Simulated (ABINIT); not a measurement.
**Beyond one shot: CsI (Pm-3m)**

Aim: iterate the self-energy on CsI (Pm-3m) and follow the gap from cycle to cycle.

Program: ABINIT 10.8.3. Level of theory: PBE and many-body steps on it, plane waves. Results are calculated unless marked as measured.

## Step 1: The starting structure

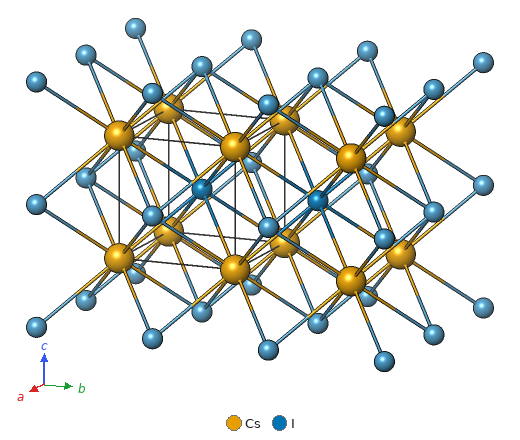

The cell as given, slightly off an axis (caesium orange, iodine blue). 1×2×1 cells are drawn. Some periodic images of atoms are drawn too.

As a file:

```cif
data_structure
_symmetry_space_group_name_H-M 'P 1'
_symmetry_Int_Tables_number 1
_cell_length_a 4.5667
_cell_length_b 4.5667
_cell_length_c 4.5667
_cell_angle_alpha 90.000
_cell_angle_beta 90.000
_cell_angle_gamma 90.000
_cell_volume 95.24
loop_
_atom_site_label
_atom_site_type_symbol
_atom_site_fract_x
_atom_site_fract_y
_atom_site_fract_z
_atom_site_occupancy
Cs1 Cs 0.00000 0.00000 0.00000 1
I2 I 0.50000 0.50000 0.50000 1
```

The cell and positions come from the Crystallography Open Database and are kept as given unless a step says otherwise. Spin-orbit coupling is left out unless a step names it.

## Step 2: Empty states on the mesh, 4×4×4 mesh, 128 bands

This step: ABINIT 10.8.3; DFT, PBE, plane waves, norm-conserving pseudopotentials.

The sums over transitions need many empty states on a uniform mesh; this step solves for them.

Contents of run.abi:

```
acell 3*1.0 Angstrom
rprim 
  4.566700000000 0.000000000000 0.000000000000
  0.000000000000 4.566700000000 0.000000000000
  0.000000000000 0.000000000000 4.566700000000
ntypat 2
znucl 55 53
natom 2
typat 1 2
xred 
  0.000000000000 0.000000000000 0.000000000000
  0.500000000000 0.500000000000 0.500000000000
pp_dirpath "pseudos"
pseudos "Cs.upf, I.upf"
ecut 31
ngkpt 4 4 4
nshiftk 1
shiftk 0 0 0
kptopt 1
chksymbreak 0
iscf -2
irdden 1
istwfk *1
nband 128
nbdbuf 10
tolwfr 1e-09
nstep 60
prtvol 0
indata_prefix "in"
outdata_prefix "out"
tmpdata_prefix "tmp"
```

On the command line:

```console
> OMP_NUM_THREADS=1 mpirun -n 8 abinit run.abi > log
```

Numbers of over 12 decimals in the logs are rounded to 6 here.

What it wrote:

```text
.Version 10.8.3 of ABINIT. v10.8.2 released Aug 2026.

 Symmetries : space group Pm -3 m (#221); Bravais cP (primitive cubic)
[... echo of the input left out ...]
== DATASET  1 ==================================================================
-   mpi_nproc: 8, omp_nthreads: 1 (-1 if OMP is not activated)
-    --> not optimal distribution: autoparal keyword recommended in input file <--

--- !DatasetInfo
iteration_state: {dtset: 1, }
dimensions: {natom: 2, nkpt: 10, mband: 128, nsppol: 1, nspinor: 1, nspden: 1, mpw: 5400, }
cutoff_energies: {ecut:  31.0, pawecutdg:  -1.0, }
[...]
2.21881    2.21881    2.21881    2.22958    2.22958    2.22958    2.23282    2.23282
   2.23282    2.28194    2.28194    2.28200    2.29267    2.29267    2.29408    2.30117
 prteigrs : prtvol=0 or 1, do not print more k-points.

== END DATASET(S) ==============================================================
================================================================================

 -outvars: echo values of variables after computation  --------
            nband         128
             nkpt          10
          spgroup         221
 [... the other variables as echoed above ...]

 Calculation completed.
```

It took 39 s on 8 MPI ranks of AMD EPYC 9R45, shared host; peak memory 0.7 GiB; 5.1 min of CPU time.

Numbers from this step:

| Item | Value |
| --- | --- |
| gap | 3.883 eV |
| k of the valence top | 0.5, 0.5, 0 |
| k of the conduction bottom | 0, 0, 0 |
| least direct gap | 3.969 eV |
| k points computed | 10 |
| lowest point of the top converged band, above the valence top | 56.3553 eV |

On this mesh the gap is 3.883 eV.

The density comes from a self-consistent run that is not shown.

## Step 3: Screening, 4×4×4 mesh, 118 bands, screening to 108.8 eV

The RPA dielectric matrix is built and inverted for each q.

This step: RPA screening on PBE, plane waves, norm-conserving pseudopotentials.

Changes to run.abi since step 2:

```diff
@@ -20,10 +20,11 @@
 chksymbreak 0
-iscf -2
-irdden 1
 istwfk *1
-nband 128
-nbdbuf 10
-tolwfr 1e-09
-nstep 60
-prtvol 0
+occopt 1
+irdwfk 1
+optdriver 3
+nband 118
+ecuteps 4
+inclvkb 2
+awtr 1
+symchi 1
 indata_prefix "in"
```

What it wrote:

```text
.Version 10.8.3 of ABINIT. v10.8.2 released Aug 2026.

 Symmetries : space group Pm -3 m (#221); Bravais cP (primitive cubic)
[... echo of the input left out ...]
== DATASET  1 ==================================================================
-   mpi_nproc: 8, omp_nthreads: 1 (-1 if OMP is not activated)

--- !DatasetInfo
iteration_state: {dtset: 1, }
dimensions: {natom: 2, nkpt: 10, mband: 118, nsppol: 1, nspinor: 1, nspden: 1, mpw: 5400, }
cutoff_energies: {ecut:  31.0, pawecutdg:  -1.0, }
electrons: {nelect:   1.60000000E+01, charge:   0.00000000E+00, occopt:   1.00000000E+00, tsmear:   1.00000000E-02, }

 SCREENING: Calculation of the susceptibility and dielectric matrices

 Based on a program developped by R.W. Godby, V. Olevano, G. Onida, and L. Reining.
 Incorporated in ABINIT by V. Olevano, G.-M. Rignanese, and M. Torrent.
.Using double precision arithmetic ; gwpc =  8

[... cell and pseudopotentials left out ...]
--------------------------------------------------------------------------------

 ==== K-mesh for the wavefunctions ====
 Number of points in the irreducible wedge :    10
[... list of points left out ...]
 Together with 48 symmetry operations and time-reversal symmetry
 yields    64 points in the full Brillouin Zone.

 ==== Q-mesh for the screening function ====
 Number of points in the irreducible wedge :    10
[... list of points left out ...]
 Together with 48 symmetry operations and time-reversal symmetry
 yields    64 points in the full Brillouin Zone.

 setmesh: FFT mesh size selected  =    30x   30x   30
          total number of points  =        27000

 vcoul_init : cutoff-mode = AUXILIARY_FUNCTION
 q-points for optical limit:   1
     1)      0.000010    0.000020    0.000030

- screening: taking advantage of time-reversal symmetry
- Maximum band index for partially occupied states nbvw = 8
- Remaining bands to be divided among processors   nbcw = 110
- Number of bands treated by each node ~13

 Number of electrons calculated from density =   16.0000; Expected =   16.0000
 average of density, n =  0.024895
 r_s =    2.1245
 omega_plasma =   15.2200 [eV]

 calculating chi0 at frequencies [eV] :
  1    0.000000E+00    0.000000E+00
  2    0.000000E+00    1.521996E+01

--------------------------------------------------------------------------------
  q-point number  1        q = ( 0.000000, 0.000000, 0.000000) [r.l.u.]
--------------------------------------------------------------------------------
[... chi0 elements left out ...]
 For q-point:  0.000010 0.000020 0.000030
  dielectric constant =   3.1234
  dielectric constant without local fields =   3.8022

  Average fulfillment of the sum rule on Im[epsilon] for q-point    1 :     90.04  [%]
[... wings left out ...]
  q-point number  2        q = ( 0.250000, 0.000000, 0.000000) [r.l.u.]
--------------------------------------------------------------------------------
[... chi0 elements left out ...]
  Average fulfillment of the sum rule on Im[epsilon] for q-point    2 :    102.68  [%]

 [... 8 further q-points ...]
```

Elapsed: 11 s, on 8 MPI ranks; peak memory 1.8 GiB; 90 s of CPU time.

Numbers from this step:

* ε∞ with local fields, on this mesh, along the program's q direction: 3.123
* the same without local fields: 3.802
* plasma frequency: 15.22 eV
* plane waves in the screening matrix: 251

Local fields lower ε∞ by 18 %.

## Step 4: G0W0

The self-energy is evaluated for the states that the input lists, and the levels follow from it, in one-shot runs by the linearised quasiparticle equation.

This step: G0W0 on PBE, plane waves, norm-conserving pseudopotentials.

Changes to run.abi since step 3:

```diff
@@ -23,8 +23,17 @@
 irdwfk 1
-optdriver 3
+optdriver 4
 nband 118
+gwcalctyp 0
+ecutsigx 31
+symsigma 1
+nkptgw 2
+kptgw 
+  0.5000000000 0.5000000000 0.0000000000
+  0.0000000000 0.0000000000 0.0000000000
+bdgw 
+  6 10
+  6 11
 ecuteps 4
-inclvkb 2
-awtr 1
-symchi 1
+irdscr 1
+ppmodel 1
 indata_prefix "in"
```

What it wrote:

```text
.Version 10.8.3 of ABINIT. v10.8.2 released Aug 2026.

 Symmetries : space group Pm -3 m (#221); Bravais cP (primitive cubic)
[... echo of the input left out ...]
== DATASET  1 ==================================================================
-   mpi_nproc: 8, omp_nthreads: 1 (-1 if OMP is not activated)

--- !DatasetInfo
iteration_state: {dtset: 1, }
dimensions: {natom: 2, nkpt: 10, mband: 118, nsppol: 1, nspinor: 1, nspden: 1, mpw: 5400, }
cutoff_energies: {ecut:  31.0, pawecutdg:  -1.0, }
electrons: {nelect:   1.60000000E+01, charge:   0.00000000E+00, occopt:   1.00000000E+00, tsmear:   1.00000000E-02, }

 SIGMA: Calculation of the GW corrections

 Based on a program developped by R.W. Godby, V. Olevano, G. Onida, and L. Reining.
 Incorporated in ABINIT by V. Olevano, G.-M. Rignanese, and M. Torrent.
.Using double precision arithmetic ; gwpc =  8

[... cell and pseudopotentials left out ...]
--------------------------------------------------------------------------------

 ==== K-mesh for the wavefunctions ====
 Number of points in the irreducible wedge :    10
[... list of points left out ...]
 Together with 48 symmetry operations and time-reversal symmetry
 yields    64 points in the full Brillouin Zone.

 ==== Q-mesh for screening function ====
 Number of points in the irreducible wedge :    10
[... list of points left out ...]
 Together with 48 symmetry operations and time-reversal symmetry
 yields    64 points in the full Brillouin Zone.

 vcoul_init : cutoff-mode = AUXILIARY_FUNCTION
 q-points for optical limit:   1
     1)      0.000010    0.000020    0.000030
 setmesh: FFT mesh size selected  =    45x   45x   45
          total number of points  =        91125

 Number of electrons calculated from density =   16.0000; Expected =   16.0000
 average of density, n =  0.024895
 r_s =    2.1245
 omega_plasma =   15.2200 [eV]

 === KS Band Gaps ===
  >>>> For spin  1
   Minimum direct gap =   3.9685 [eV], located at k-point      :   0.0000  0.0000  0.0000
   Fundamental gap    =   3.8826 [eV], Top of valence bands at :   0.5000  0.5000  0.0000
                                       Bottom of conduction at :   0.0000  0.0000  0.0000
 SIGMA fundamental parameters:
 PLASMON POLE MODEL  1
 number of plane-waves for SigmaX                 5257
 number of plane-waves for SigmaC and W            251
 number of plane-waves for wavefunctions          5257
 number of bands                                   118
 number of independent spin polarizations            1
 number of spinorial components                      1
 number of k-points in IBZ                          10
 number of q-points in IBZ                          10
 number of symmetry operations                      48
 number of k-points in BZ                           64
 number of q-points in BZ                           64
 number of frequencies for dSigma/dE                 9
 frequency step for dSigma/dE [eV]                0.25
 number of omega for Sigma on real axis              0
 max omega for Sigma on real axis  [eV]           0.00
 zcut for avoiding poles [eV]                     0.10

 EPSILON^-1 parameters (SCR file):
 dimension of the eps^-1 matrix on file            251
 dimension of the eps^-1 matrix used               251
 number of plane-waves for wavefunctions          5257
 number of bands                                   118
 number of q-points in IBZ                          10
 number of frequencies                               2
 number of real frequencies                          1
 number of imag frequencies                          1

 matrix elements of self-energy operator (all in [eV])

 Perturbative Calculation

--- !SelfEnergy_ee
iteration_state: {dtset: 1, }
kpoint     : [   0.500,    0.500,    0.000, ]
spin       : 1
KS_gap     :    4.255
QP_gap     :    5.986
Delta_QP_KS:    1.731
data: !SigmaeeData |
     Band     E0 <VxcDFT>   SigX SigC(E0)      Z dSigC/dE  Sig(E)    E-E0       E
        6   0.521 -10.693 -14.016   1.679   0.798  -0.254 -12.004  -1.311  -0.791
        7   0.521 -10.693 -14.016   1.679   0.798  -0.254 -12.004  -1.311  -0.791
        8   1.377 -11.175 -14.175   1.523   0.802  -0.247 -12.359  -1.184   0.192
        9   5.632  -6.875  -3.183  -3.043   0.842  -0.188  -6.328   0.547   6.178
       10   6.310  -7.494  -3.617  -3.059   0.839  -0.191  -6.808   0.686   6.996

--- !SelfEnergy_ee
iteration_state: {dtset: 1, }
kpoint     : [   0.000,    0.000,    0.000, ]
spin       : 1
KS_gap     :    3.968
QP_gap     :    5.687
Delta_QP_KS:    1.719
data: !SigmaeeData |
     Band     E0 <VxcDFT>   SigX SigC(E0)      Z dSigC/dE  Sig(E)    E-E0       E
        6   1.291 -11.162 -14.184   1.532   0.802  -0.246 -12.357  -1.195   0.095
        7   1.291 -11.162 -14.184   1.532   0.802  -0.246 -12.357  -1.195   0.095
        8   1.291 -11.162 -14.184   1.532   0.802  -0.246 -12.357  -1.195   0.095
        9   5.259  -6.867  -3.168  -3.080   0.845  -0.183  -6.344   0.524   5.783
       10   5.570  -6.929  -3.251  -3.002   0.841  -0.190  -6.360   0.569   6.139
       11   5.570  -6.929  -3.251  -3.002   0.841  -0.190  -6.360   0.569   6.139

== END DATASET(S) ==============================================================
================================================================================

 -outvars: echo values of variables after computation  --------
           etotal      0.0000000000E+00
            nband         118
             nkpt          10
          spgroup         221
 [... the other variables as echoed above ...]

 Calculation completed.
```

Elapsed: 7.5 s, on 8 MPI ranks; peak memory 1.8 GiB; 58 s of CPU time.

This step gave:

```
G0W0 gap on the points computed              : 5.591 eV
starting gap on the mesh                     : 3.883 eV
k of the valence top                         : 0.5, 0.5, 0
k of the conduction bottom                   : 0, 0, 0
Z at the valence top                         : 0.802
Z at the conduction bottom                   : 0.845
least direct G0W0 gap on the computed points : 5.688 eV
```

The gap on the mesh goes from 3.88 eV to 5.59 eV, a correction of +1.71 eV.

## Step 5: Self-consistent COHSEX, cycle 1

This step: self-consistent COHSEX on PBE, plane waves, norm-conserving pseudopotentials.

Changes to run.abi since step 4:

```diff
@@ -25,15 +25,31 @@
 nband 118
-gwcalctyp 0
+gwcalctyp 27
 ecutsigx 31
-symsigma 1
-nkptgw 2
+symsigma 0
+nkptgw 10
 kptgw 
+  0.0000000000 0.0000000000 0.0000000000
+  0.2500000000 0.0000000000 0.0000000000
+  0.5000000000 0.0000000000 0.0000000000
+  0.2500000000 0.2500000000 0.0000000000
+  0.5000000000 0.2500000000 0.0000000000
   0.5000000000 0.5000000000 0.0000000000
-  0.0000000000 0.0000000000 0.0000000000
+  0.2500000000 0.2500000000 0.2500000000
+  0.5000000000 0.2500000000 0.2500000000
+  0.5000000000 0.5000000000 0.2500000000
+  0.5000000000 0.5000000000 0.5000000000
 bdgw 
-  6 10
-  6 11
+  1 36
+  1 36
+  1 36
+  1 36
+  1 36
+  1 36
+  1 36
+  1 36
+  1 36
+  1 36
 ecuteps 4
 irdscr 1
-ppmodel 1
+rhoqpmix 0.3
 indata_prefix "in"
```

What it wrote:

```text
.Version 10.8.3 of ABINIT. v10.8.2 released Aug 2026.

 Symmetries : space group Pm -3 m (#221); Bravais cP (primitive cubic)
[... echo of the input left out ...]
== DATASET  1 ==================================================================
-   mpi_nproc: 8, omp_nthreads: 1 (-1 if OMP is not activated)

--- !DatasetInfo
iteration_state: {dtset: 1, }
dimensions: {natom: 2, nkpt: 10, mband: 118, nsppol: 1, nspinor: 1, nspden: 1, mpw: 5400, }
cutoff_energies: {ecut:  31.0, pawecutdg:  -1.0, }
electrons: {nelect:   1.60000000E+01, charge:   0.00000000E+00, occopt:   1.00000000E+00, tsmear:   1.00000000E-02, }

 SIGMA: Calculation of the GW corrections

 Based on a program developped by R.W. Godby, V. Olevano, G. Onida, and L. Reining.
 Incorporated in ABINIT by V. Olevano, G.-M. Rignanese, and M. Torrent.
.Using double precision arithmetic ; gwpc =  8

[... cell and pseudopotentials left out ...]
--------------------------------------------------------------------------------

 ==== K-mesh for the wavefunctions ====
 Number of points in the irreducible wedge :    10
[... list of points left out ...]
 Together with 48 symmetry operations and time-reversal symmetry
 yields    64 points in the full Brillouin Zone.

 ==== Q-mesh for screening function ====
 Number of points in the irreducible wedge :    10
[... list of points left out ...]
 Together with 48 symmetry operations and time-reversal symmetry
 yields    64 points in the full Brillouin Zone.

 vcoul_init : cutoff-mode = AUXILIARY_FUNCTION
 q-points for optical limit:   1
     1)      0.000010    0.000020    0.000030
 setmesh: FFT mesh size selected  =    45x   45x   45
          total number of points  =        91125

 Number of electrons calculated from density =   16.0000; Expected =   16.0000
[...]
QP_gap     :    9.141
Delta_QP_KS:    3.036
data: !SigmaeeData |
     Band     E_DFT   <VxcDFT>   E(N-1)  <Hhartree>   SigX  SigC[E(N-1)]    Z     dSigC/dE  Sig[E(N)]  DeltaE  E(N)_pert E(N)_diago
[...]
--- !SelfEnergy_ee
iteration_state: {dtset: 1, }
kpoint     : [   0.500,    0.500,    0.500, ]
spin       : 1
KS_gap     :    8.479
QP_gap     :   11.656
Delta_QP_KS:    3.176
data: !SigmaeeData |
     Band     E_DFT   <VxcDFT>   E(N-1)  <Hhartree>   SigX  SigC[E(N-1)]    Z     dSigC/dE  Sig[E(N)]  DeltaE  E(N)_pert E(N)_diago
[...]
35    20.366   -11.189    20.366    31.555    -2.979    -6.714     1.000     0.000    -9.694     1.495    21.861    22.101
       36    20.366   -11.189    20.366    31.555    -2.979    -6.714     1.000     0.000    -9.693     1.496    21.862    22.101

 New Fermi energy :        4.971661E-02 Ha ,    1.352858E+00 eV
 New Exchange energy :    -4.968314E+00 Ha ,   -1.351947E+02 eV

 === QP Band Gaps ===
  >>>> For spin  1
   Minimum direct gap =   6.7134 [eV], located at k-point      :   0.0000  0.0000  0.0000
   Fundamental gap    =   6.6260 [eV], Top of valence bands at :   0.5000  0.5000  0.0000
                                       Bottom of conduction at :   0.0000  0.0000  0.0000

 writing QP data on file : out_QPS

 Convergence of QP corrections
 >>>>> For spin  1 <<<<<
.  kptgw no:  1; Maximum DeltaE = (  -5.361   0.000) for band index:  1
.  kptgw no:  2; Maximum DeltaE = (  -5.360   0.000) for band index:  1
.  kptgw no:  3; Maximum DeltaE = (  -5.358   0.000) for band index:  1
[...]
.  kptgw no:  9; Maximum DeltaE = (  -5.352   0.000) for band index:  1
.  kptgw no: 10; Maximum DeltaE = (  -5.350   0.000) for band index:  1

== END DATASET(S) ==============================================================
================================================================================

 -outvars: echo values of variables after computation  --------
           etotal      0.0000000000E+00
            nband         118
             nkpt          10
          spgroup         221
 [... the other variables as echoed above ...]

 Calculation completed.
```

It took 70 s on 8 MPI ranks; peak memory 5.9 GiB.

This step gave:

```yaml
quasiparticle_gap_on_the_mesh: 6.626 eV
gap_of_the_density_functional_on_the_mesh: 3.883 eV
k_of_the_valence_top: 0.5, 0.5, 0
k_of_the_conduction_bottom: 0, 0, 0
z_at_the_valence_top: 1
z_at_the_conduction_bottom: 1
least_direct_quasiparticle_gap_on_the_computed_points: 6.714 eV
```

Against G0W0 in ABINIT (4×4×4 mesh, 118 bands, screening to 108.8 eV, Godby-Needs plasmon pole), the gap moves by +1.035 eV.

(Continued in part 2 of 4.)

[Paths, hosts, dates, memory and timing lines, banners, echoed tables and standing remarks are left out of the program output.]

[Logs are printed without paths, hosts, clocks, repeated set-up lines and the standing remarks that a program may print on its own settings, such as how far it seeks lower states.]

[Runs of the session that timed out or met a known fault of the program may be left out.]

[Hosts, paths, dates, database ids (printed as entryN), source tags and the programs' standing remarks are cut or masked in the printed files.]

[G0W0 gaps are taken among the corrected bands and points alone; a level outside them can change the order at an edge.]

[Where the unnamed code stands beside ABINIT at settings called matched, ABINIT's density can come from a denser mesh and the files from another edition; pairs whose starting gaps differed by over 0.03 eV were left out, so agreement reads better than it is.]
